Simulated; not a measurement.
# La2O3 (P-3m1): energy less the reference against strain, fitted and tested on a withheld row

System: La2O3 (P-3m1), 3 O and 2 La in the cell. From the study “La2O3 (P-3m1) under biaxial strain in the (0001) plane, that of a and b”.

Method: DFT LDA, scalar-relativistic, plane waves, PAW; PAW set soft_1. Settings shared by all rows: cutoff 420 eV, 9×9×4 k-mesh. Spin-orbit coupling is left out, which can matter for the heavy elements here. The PAW files were made for PBE; the program adapts parts of them to the functional of the run, but their partial waves stay those of PBE, an approximation that was not tested in this session. Only the zone centre was solved, so an instability at another wavevector cannot show here.

Stress is positive in compression; energies are extrapolated to zero smearing, and E0 is that at rest; the axis is the normal of the plane; the edges not held and the atoms are relaxed in each cell.

The table, with one value held back:

| strain (%) | energy less the reference (meV/atom) |
| --- | --- |
| -4 | 42.78 |
| -3 | 23.40 |
| -2 | 10.12 |
| -1 | 2.48 |
| 0 | 0.00 |
| 1 | 2.32 |
| 2 | 8.91 |
| 3 | 19.40 |
| 4 | ? |

Fit the rows given and predict the energy less the reference at strain = 4 %.

**Law.** Counted from rest, the energy starts with the square of the strain, and a cubic term holds the first anharmonic part. In symbols, E = c2 x² + c3 x³, x in %, with energy less the reference in meV/atom.

**Fit.** Least squares on 7 rows gives c2 = 2.3778 and c3 = -0.074043.

| strain (%) | computed | fit | computed − fit |
| --- | --- | --- | --- |
| -4 | 42.78 | 42.784 | -0.004 |
| -3 | 23.40 | 23.399 | 0.001 |
| -2 | 10.12 | 10.104 | 0.016 |
| -1 | 2.48 | 2.452 | 0.028 |
| 1 | 2.32 | 2.304 | 0.016 |
| 2 | 8.91 | 8.919 | -0.009 |
| 3 | 19.40 | 19.401 | -0.001 |

The cubic term is negative, so stretching costs less than compression of the same size.

**Prediction.** At strain = 4 % the law predicts 33.306 meV/atom. The computed value is 33.25 meV/atom, 0.056 below the prediction. The row lies beyond the fitted rows, so this is an extrapolation. The miss is 3.9 times the rms residual of the fit, 0.014.

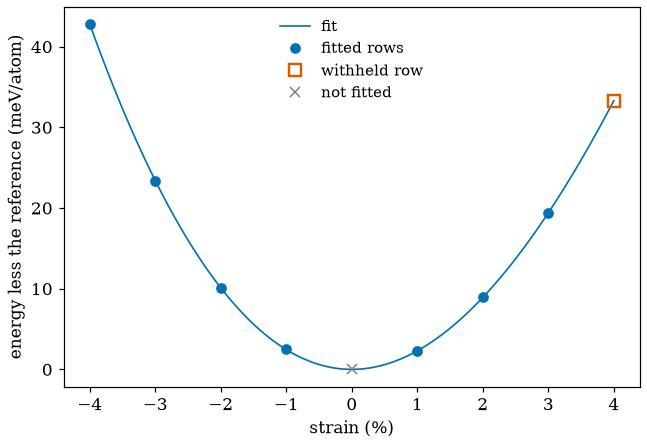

The rows, the fitted law and the withheld row.

Wall times in the study that this comes from, which may hold more runs than are used here (LDA, La2O3, 5 atoms, k-mesh 9×9×4, cutoff 420 eV), all on 8 threads of Arm Neoverse N1, shared host:

| run | runs | wall time |
| --- | --- | --- |
| cell relaxation | 10 | 6.9 to 19 s each |
| DFPT phonons | 9 | 65 s to 1.7 min each |

[Hosts, paths, dates, database ids (printed as entryN), source tags and the programs' standing remarks are cut or masked in the printed files.]
